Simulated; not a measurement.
# AlN: a line through a two-coordinate scan, part 2 of 2

How does the energy of AlN (P6_3mc, No. 186; 8 atoms in the cell) vary with opening across the cut, at slide along 0 a1 + a2 (3.114 Å) = 0.500?

DFT PBEsol, scalar-relativistic, plane waves, PAW. The steps go on from the part before.

## (6) Point (0.500, 1.2 Å)

File input.yaml:

```yaml
crystal:
  lattice:
    - [-3.1135599822, 0.0, 0.0]
    - [-1.5567799911, -2.6964220408, 0.0]
    - [-0.7783899956, -1.3482110204, 11.1667009506]
  atoms:
    - { symbol: Al, position: [0.3333333333, -0.0703190733, 0.8073048133] }
    - { symbol: Al, position: [0.3333333333, 0.1528153375, 0.3610359916] }
    - { symbol: Al, position: [0.6666666667, 0.5977158763, 0.1379015808] }
    - { symbol: Al, position: [0.6666666667, 0.3745814654, 0.5841704025] }
    - { symbol: "N", position: [0.3333333333, 0.2907169183, 0.08523283] }
    - { symbol: "N", position: [0.3333333333, 0.0675825075, 0.5315016517] }
    - { symbol: "N", position: [0.6666666667, 0.5124830462, 0.3083672409] }
    - { symbol: "N", position: [0.6666666667, 0.2893486354, 0.7546360626] }
basis:
  ecutwfc: 520.0
kpoints:
  mp_grid: { grid: [8, 8, 3] }
hamiltonian:
  xc: pbesol
  pseudopotentials: { kind: paw, paw: { folder: soft_1 } }
scf:
  occupations: { method: gaussian, width: 0.05 }
output:
  forces: true
  stress: true
  eigenvalues: true
```

Launch:

```bash
$ dft run input.yaml --threads 2 --pin off --max-ram 4096MiB --backend cpu --events-out ev --progress --plain --runs-dir out
```

The log of the run, cut to the lines that bear on the results:

```text
[...]
SCF converged after 9 iterations
Free energy (F): -3621.146188 eV
[...]
E sigma→0 (E₀):  -3621.146187 eV
Entropy (-TS):   -0.000002 eV (-0.000 meV/atom)
Fermi energy:    7.498889 eV
[...]
--- Forces (eV/Å), atoms counted from 1 ---
  atom   1  Al     0.03241018    -0.01870013     0.72854670
  atom   2  Al    -0.00016408     0.00010262    -1.28438268
  atom   3  Al    -0.02936954     0.01697157    -2.20722942
  atom   4  Al    -0.01402206     0.00811753    -1.24561680
  atom   5  N      0.09728029    -0.05614946     0.36456517
  atom   6  N     -0.00602399     0.00345573     1.18608871
  atom   7  N      0.01017006    -0.00589434     1.33537906
  atom   8  N     -0.09027946     0.05209711     1.12254090
[...]
--- Stress (GPa, compression-positive) ---
       -1.531570      -0.787321       0.663642
       -0.787321      -2.440804      -0.383533
        0.663641      -0.383529      -7.659718
  P = ⅓ Tr σ = -3.8774 GPa (-38.774 kbar)
--- Band table (eV; the first three rows and the last of 98) ---
  k-point 0: bands = ["-10.3250", "-9.0722", "-7.8868", "-5.8978", "-0.6716", "1.5695", "3.2124", "3.4626", "3.4701", "4.5354", "4.5365", "5.6319", "5.6328", "6.0074", "7.3514", "7.3721", "7.6142", "10.8943", "11.2051", "12.3386", "14.0910", "15.3436", "15.4927"]
[...]
```

It took 7.5 s on 2 threads of Intel Xeon 6975P-C (Granite Rapids), shared host; peak memory 0.56 GiB.

That is 5.2 J/m² from the zero.

## (7) Grid point (0.500, 2.0 Å)

File input.yaml:

```yaml
crystal:
  lattice:
    - [-3.1135599822, 0.0, 0.0]
    - [-1.5567799911, -2.6964220408, 0.0]
    - [-0.7783899956, -1.3482110204, 11.9667009506]
  atoms:
    - { symbol: Al, position: [0.3333333333, -0.0433340315, 0.7533347297] }
    - { symbol: Al, position: [0.3333333333, 0.1648833584, 0.3368999499] }
    - { symbol: Al, position: [0.6666666667, 0.6023253867, 0.12868256] }
    - { symbol: Al, position: [0.6666666667, 0.3941079968, 0.5451173398] }
    - { symbol: "N", position: [0.3333333333, 0.2935659184, 0.0795348299] }
    - { symbol: "N", position: [0.3333333333, 0.0853485285, 0.4959696097] }
    - { symbol: "N", position: [0.6666666667, 0.5227905568, 0.2877522198] }
    - { symbol: "N", position: [0.6666666667, 0.3145731669, 0.7041869996] }
basis:
  ecutwfc: 520.0
kpoints:
  mp_grid: { grid: [8, 8, 3] }
hamiltonian:
  xc: pbesol
  pseudopotentials: { kind: paw, paw: { folder: soft_1 } }
scf:
  occupations: { method: gaussian, width: 0.05 }
output:
  forces: true
  stress: true
  eigenvalues: true
```

Launch:

```bash
$ dft run input.yaml --threads 2 --pin off --max-ram 4096MiB --backend cpu --events-out ev --progress --plain --runs-dir out
```

The log of the run, cut to the lines that bear on the results:

```text
Warning: <dir> the record states the generating functional pbe (its physics header spells it `PBE`), which answers neither for hamiltonian.xc's functional nor for the pbesol family's — results may be inconsistent (PPs are generated against a specific XC)
[...]
Warning: crystal.symmetry: narrowed to the stabiliser of the k-point mesh — unitary ops 2 → 1; excluded 1 operation that carries a point of the 8×8×3 mesh (shift [0, 0, 0]) off the mesh (the run samples exactly the mesh kpoints.mp_grid names, as under crystal.symmetry.detect: false, and [...]
Warning: RAYON_NUM_THREADS=2 ignored (pool sized by the plan → 2); use --threads N
[...]
Pseudopotentials: kind: paw
Pseudopotential: Al, paw, valence charge 3, recommended cutoff 420 eV (normal), <dir>
Pseudopotential: N, paw, valence charge 5, recommended cutoff 420 eV (normal), <dir>
Functional definition: PBEsol
[...]
Crystal: 8 atoms, lattice volume = 100.466 Å³
Basis set: ecut = 520 eV, 2695 PW (Γ), exchange–correlation on 48×48×180 points (8 copies of the dense FFT grid, shifted against one another)
Bands: 24, of which v1, the nominal top of the filled ones, is band 16 counted from 1 (15 counted from 0)
[...]
k-points: 98 of 192 (time reversal used)
[...]
SCF iter   1: F=—  HF=-3627.091173 eV  |F-HF|=—  |Δ(HF+E_count)|=         —  Δρ=1.23e-1  dr2=2.54e1  ethr=3.10e-3  ⟨swp⟩=7.1  Hψ=13426  notcnv=0  defer=21
[...]
SCF iter  11: F=-3620.294346 eV  HF=-3620.294346 eV  |F-HF|=1.06e-9  |Δ(HF+E_count)|=   1.25e-8  Δρ=3.10e-6  dr2=8.06e-9  ethr=3.13e-10  ⟨swp⟩=14.0  Hψ=13694  notcnv=0
[...]
SCF converged after 11 iterations
Free energy (F): -3620.294346 eV
[...]
E sigma→0 (E₀):  -3620.292598 eV
Entropy (-TS):   -0.003497 eV (-0.437 meV/atom)
Fermi energy:    6.566034 eV
[...]
--- Forces (eV/Å), atoms counted from 1 ---
  atom   1  Al     0.01079218    -0.00641545     0.03983029
  atom   2  Al    -0.00038650     0.00012066    -1.47667329
  atom   3  Al    -0.00306500     0.00155691    -2.31820626
  atom   4  Al    -0.00401110     0.00222844    -1.41939534
  atom   5  N      0.02101901    -0.01213898     1.14762492
  atom   6  N     -0.00212132     0.00134705     1.29671575
  atom   7  N      0.00220274    -0.00107352     1.52448475
  atom   8  N     -0.02442990     0.01437482     1.20562533
[...]
--- Stress (GPa, compression-positive) ---
       -1.320748      -0.217481       0.202340
       -0.217481      -1.571696      -0.114195
        0.202340      -0.114192      -4.031412
  P = ⅓ Tr σ = -2.3080 GPa (-23.080 kbar)
--- Band table (eV; the first three rows and the last of 98) ---
[... band rows left out ...]
[...]
```

It took 8.5 s on 2 threads of Intel Xeon 6975P-C (Granite Rapids), shared host; peak memory 0.58 GiB.

On the map this point reads 6.8 J/m².

## (8) Point (0.500, 3.2 Å)

File input.yaml:

```yaml
crystal:
  lattice:
    - [-3.1135599822, 0.0, 0.0]
    - [-1.5567799911, -2.6964220408, 0.0]
    - [-0.7783899956, -1.3482110204, 13.1667009506]
  atoms:
    - { symbol: Al, position: [0.3333333333, -0.0090049434, 0.6846765534] }
    - { symbol: Al, position: [0.3333333333, 0.1802357212, 0.3061952243] }
    - { symbol: Al, position: [0.6666666667, 0.6081893868, 0.1169545598] }
    - { symbol: Al, position: [0.6666666667, 0.4189487222, 0.4954358889] }
    - { symbol: "N", position: [0.3333333333, 0.297190281, 0.0722861048] }
    - { symbol: "N", position: [0.3333333333, 0.1079496164, 0.4507674338] }
    - { symbol: "N", position: [0.6666666667, 0.535903282, 0.2615267693] }
    - { symbol: "N", position: [0.6666666667, 0.3466626175, 0.6400080984] }
basis:
  ecutwfc: 520.0
kpoints:
  mp_grid: { grid: [8, 8, 3] }
hamiltonian:
  xc: pbesol
  pseudopotentials: { kind: paw, paw: { folder: soft_1 } }
scf:
  occupations: { method: gaussian, width: 0.05 }
output:
  forces: true
  stress: true
  eigenvalues: true
```

Launch:

```bash
$ dft run input.yaml --threads 2 --pin off --max-ram 4096MiB --backend cpu --events-out ev --progress --plain --runs-dir out
```

The log of the run, cut to the lines that bear on the results:

```text
Warning: <dir> the record states the generating functional pbe (its physics header spells it `PBE`), which answers neither for hamiltonian.xc's functional nor for the pbesol family's — results may be inconsistent (PPs are generated against a specific XC)
[...]
Warning: crystal.symmetry: narrowed to the stabiliser of the k-point mesh — unitary ops 2 → 1; excluded 1 operation that carries a point of the 8×8×3 mesh (shift [0, 0, 0]) off the mesh (the run samples exactly the mesh kpoints.mp_grid names, as under crystal.symmetry.detect: false, and [...]
Warning: RAYON_NUM_THREADS=2 ignored (pool sized by the plan → 2); use --threads N
[...]
Pseudopotentials: kind: paw
Pseudopotential: Al, paw, valence charge 3, recommended cutoff 420 eV (normal), <dir>
Pseudopotential: N, paw, valence charge 5, recommended cutoff 420 eV (normal), <dir>
Functional definition: PBEsol
[...]
Crystal: 8 atoms, lattice volume = 110.541 Å³
Basis set: ecut = 520 eV, 2963 PW (Γ), exchange–correlation on 48×48×200 points (8 copies of the dense FFT grid, shifted against one another)
Bands: 24, of which v1, the nominal top of the filled ones, is band 16 counted from 1 (15 counted from 0)
[...]
k-points: 98 of 192 (time reversal used)
[...]
SCF iter   1: F=—  HF=-3626.679826 eV  |F-HF|=—  |Δ(HF+E_count)|=         —  Δρ=1.17e-1  dr2=2.82e1  ethr=3.10e-3  ⟨swp⟩=7.8  Hψ=14524  notcnv=0  defer=23
[...]
SCF iter  19: F=-3619.909990 eV  HF=-3619.909990 eV  |F-HF|=1.04e-8  |Δ(HF+E_count)|=   9.28e-9  Δρ=3.58e-6  dr2=1.46e-8  ethr=3.13e-10  ⟨swp⟩=11.5  Hψ=12959  notcnv=0
[...]
SCF converged after 19 iterations
Free energy (F): -3619.909990 eV
[...]
E sigma→0 (E₀):  -3619.905272 eV
Entropy (-TS):   -0.009434 eV (-1.179 meV/atom)
Fermi energy:    5.276415 eV
[...]
--- Forces (eV/Å), atoms counted from 1 ---
  atom   1  Al     0.00039934    -0.00024380    -0.32020119
  atom   2  Al    -0.00002818     0.00000481    -1.32095654
  atom   3  Al    -0.00008232     0.00004528    -2.04804868
  atom   4  Al    -0.00013917     0.00008772    -1.39847761
  atom   5  N      0.00075129    -0.00043737     1.52987228
  atom   6  N     -0.00016919     0.00012302     1.21437114
  atom   7  N     -0.00008578     0.00004933     1.35421008
  atom   8  N     -0.00064564     0.00037072     0.98928889
[...]
--- Stress (GPa, compression-positive) ---
       -1.748880      -0.008411       0.005907
       -0.008411      -1.758683      -0.003385
        0.005907      -0.003383      -0.193189
  P = ⅓ Tr σ = -1.2336 GPa (-12.336 kbar)
--- Band table (eV; the first three rows and the last of 98) ---
[... band rows left out ...]
[...]
```

Run time: 15 s. Hardware: 2 threads of Intel Xeon 6975P-C (Granite Rapids), shared host; peak memory 0.61 GiB.

On the map this point reads 7.5 J/m².

## (9) The line in numbers

The summary covers parts 1 to 2.

```
opening across the cut (Å)  step  energy (J/m²)  slope (J/m² per Å)  pressure (GPa)  band gap on the k-mesh (eV)  largest force on an atom (eV/Å)
                      −0.3     3            4.2                −8.8             3.8                         1.85                             3.71
                       0.0     –            2.7                −1.7            −1.3                         3.09                             1.34
                       0.3     4            2.8                 1.5            −3.6                         2.96                             0.87
                       0.7     5            3.7                 2.9            −4.4                         1.62                             1.37
                       1.2     6            5.2                 2.7            −3.9                         0.24                             2.21
                       2.0     7            6.8                 1.3            −2.3                         0.00                             2.32
                       3.2     8            7.5                 0.2            −1.2                         0.00                             2.05
```

Energies count from the perfect crystal. Rows without a step come from runs not printed here or follow by symmetry. Slopes come from the forces (and the stress, where the cell changes), not from differences of energies.

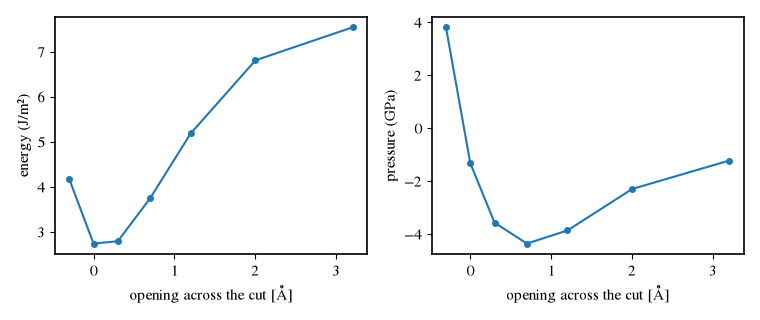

Energy and pressure along the line.

In words: The lowest point computed on the line is at 0.0 Å, 2.7 J/m² from the zero. Energies and slopes round the minimum, fitted together, put the minimum at 0.12 Å, with a curvature of about 11 J/m² per Å². The highest point computed, at 3.2 Å, lies 4.8 J/m² above the lowest. The gap on the mesh reads zero on part of the line; semilocal functionals close small gaps early. This is one cut through a surface in two coordinates; the map's lowest point lies off it. The gap on the mesh closes on part of the grid. Spin polarisation is off in the runs that give these values; a magnetic solution could lie lower.
